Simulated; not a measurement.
# How NMR lines of MgV₂O₅ move with temperature

MgV₂O₅ (space group Cmcm, No. 63). Each V ion has spin 1/2; the little of its spin density that sits at the other nuclei shifts their NMR lines. That density was computed with PBEsol (U = 3.25 eV on V), relaxed atoms and all moments parallel, and scaled down to the polarisation that a field gives above the ordering temperature, as S(S + 1)/(T − θ), with θ set to zero, which leaves the size of the shifts rough.

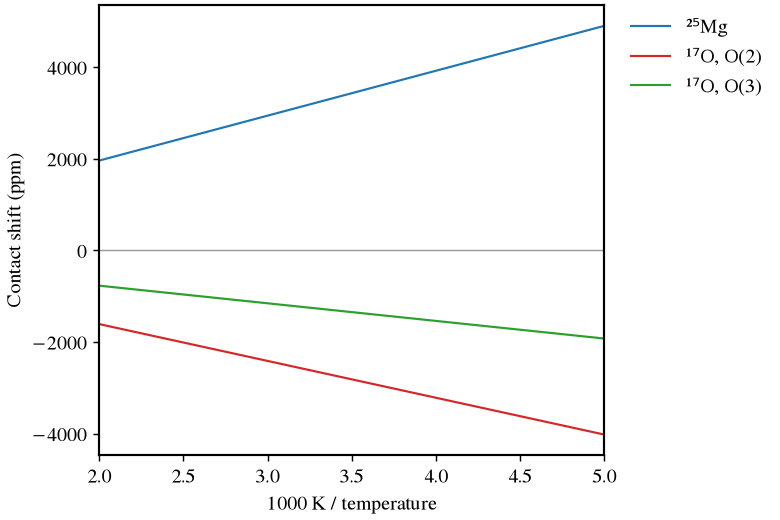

Of the nuclei drawn, Mg shifts most, from 4460 ppm at 220 K to 2040 ppm at 480 K. Nearest V atoms: three at 1.97 Å from O(2); two at 2.00 Å from O(3). Against 1/T the curves are straight lines through the origin, as θ = 0 makes them obey Curie's law; couplings between the moments would shift them. Where the shift is negative, as on O(2) and O(3), the spin density at the nucleus points against the moments. A line that moves so with temperature is how one tells a paramagnetic shift from an ordinary chemical shift, which hardly moves. Orbital shifts and those from an anisotropic g aren't included. The moment is taken as spin alone, though V in this state can carry an orbital part. The run says nothing on whether this crystal structure is the stable one.

Cost of the run (SCF and fields at the nuclei, PBEsol+U, spin-polarised, MgV2O5, 16 atoms, k-mesh 6×6×2, cutoff 420 eV): 32 s of wall time on 4 threads of Arm Neoverse V2, shared host.
